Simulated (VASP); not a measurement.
# Band structure of CdTe, by element

CdTe in the cubic space group F4̄3m, a = 6.509 Å. A TB-mBJ calculation by VASP (5 × 5 × 5 k-points). The size of the dots shows how much of each state lies on each element, as shares of the weight projected on atoms.

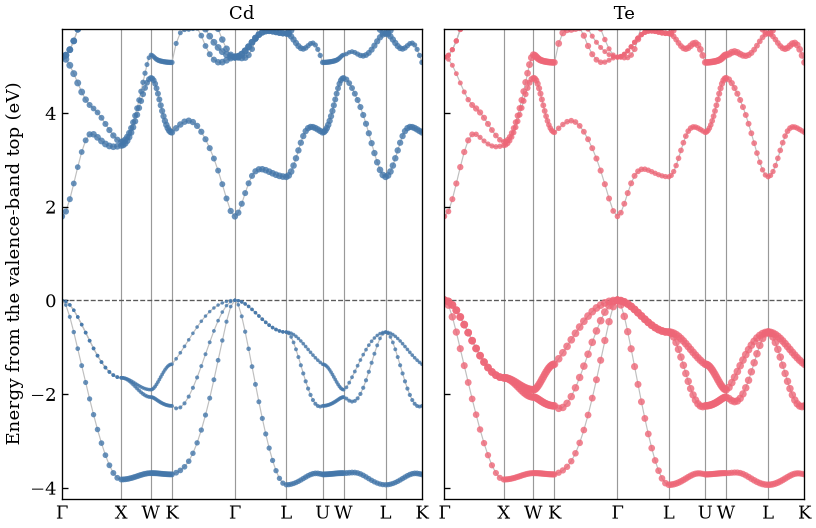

At the valence-band top, at Γ, 84 % of the weight lies on Te and 16 % on Cd. At the conduction-band bottom, at Γ, 57 % of the weight lies on Cd and 43 % on Te. Both band edges lie at Γ on this path. The gap is 1.79 eV and direct on this path, to within 0.01 eV. The run leaves out spin–orbit coupling, which for Te splits and shifts bands noticeably.

Measured cost: 84 s on 2 MPI ranks of AMD EPYC 9R14 (Zen 4), shared host (VASP, SCF and bands, TB-mBJ, CdTe, 2 atoms, k-mesh 5×5×5, cutoff 400 eV).
